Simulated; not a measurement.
# LiNbO2: what the fields show

Input

```
crystal:
  lattice:
    - [2.8714420571, 0.0, 0.0]
    - [-1.4357210286, 2.4867417669, 0.0]
    - [0.0, 0.0, 10.3542291662]
  atoms:
    - { symbol: Li, position: [-0.0505342942, -0.1010685884, 0.0] }
    - { symbol: Li, position: [0.0505342942, 0.1010685884, 0.5] }
    - { symbol: Nb, position: [0.3333333333, 0.6666666667, 0.75] }
    - { symbol: Nb, position: [0.6666666667, 0.3333333333, 0.25] }
    - { symbol: O, position: [0.3305032256, 0.6610064512, 0.1237808033] }
    - { symbol: O, position: [0.6694967744, 0.3389935488, 0.6237808033] }
    - { symbol: O, position: [0.3361634411, 0.6723268821, 0.3762191967] }
    - { symbol: O, position: [0.6638365589, 0.3276731179, 0.8762191967] }
basis:
  ecutwfc: 520.0
kpoints:
  mp_grid: { grid: [12, 12, 4] }
hamiltonian:
  xc: pbe
  pseudopotentials: { kind: paw, paw: { folder: soft_1 } }
scf:
  occupations: { method: gaussian, width: 0.05 }
output:
  forces: true
  stress: true
  eigenvalues: true
  write_density: true
  write_potential: true
  elf: true
  volumetric_format: npy
```

Run with:

```sh
dft run input.yaml --threads 2 --pin off --max-ram 4096MiB --backend cpu --events-out ev --progress --plain --runs-dir out
```

Below, planes, directions and counts refer to the conventional cell (a = 2.87 Å, b = 4.97 Å, c = 10.35 Å, α = 90.00°, β = 90.00°, γ = 90.00°).

Space group Cmc2₁; a point of a scan over the structure, not its minimum; changed on purpose from its base cell (mode 8 frozen in at -0.256 Å, equal normal strain along x, y and z -0.0167); not relaxed (largest force 0.6 eV/Å); computed pressure about 13 GPa in this cell; PAW files of the earlier set (soft_1).

All numbers below come from an electronic-structure code, DFT PBE, scalar-relativistic, plane waves, PAW.

Core electrons are frozen (PAW), and the valence fields are smoothed inside the atomic spheres.

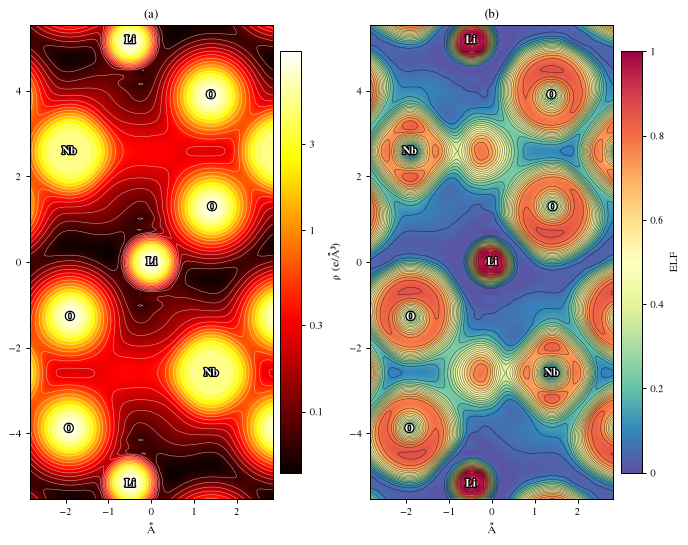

Figure 1. (a) valence electron density; (b) electron localisation function on the (100) plane of the conventional cell.

What does the map show?

Atoms in the plane: Li, Nb and O. Li–O (1.91 Å): the density is about 0.39 e/Å³ at the midpoint; the ELF peaks at about 0.85 in the valence shell of O, 0.6 Å from its nucleus, and falls to about 0.05 next to Li; an ionic contact with no shared pair. Between the atoms the lowest density in this plane is 0.05 e/Å³. The ELF has a maximum of about 0.80 in the space between the atoms, on no atom or two-centre bond. The features right at Li and Nb lie inside the PAW spheres, where the map follows smoothed inner orbitals and isn't to be read closely.

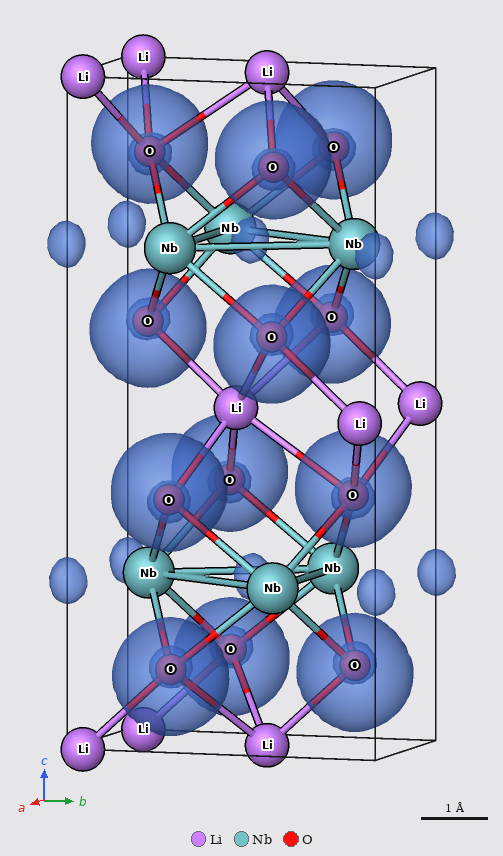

Figure 2. Isosurface of the ELF at 0.65 (blue), seen slightly off an axis. Only the valence region is drawn (cores and ρ < 0.01 e/Å³ removed). Sticks mark near contacts.

What do the ELF domains correspond to?

The ELF exceeds this value in eight regions wrapped around O (the valence shell of each) and four pockets between the atoms, centred on no nucleus (multi-centre or interstitial), counted in one cell of 16 atoms. Regions shared between cells count once. Along the contacts the grid gives the following. Nb–O (2.10 Å): the ELF peaks at about 0.80 in the valence shell of O, 0.6 Å from its nucleus, and drops to about 0.20 between the two atoms (no localised pair shows between them).

Metal or insulator at this level of theory?

It is gapped, with a Kohn–Sham gap of 1.7 eV on the k-point mesh (the band edges may lie off the mesh, which would make the gap smaller).

A run of the PBE single point behind this (8 atoms in its input) took 14 s of wall time on 2 threads of Arm Neoverse N1, with a peak memory of 0.46 GiB. The host was shared, so the time is rough. The program was a development build.
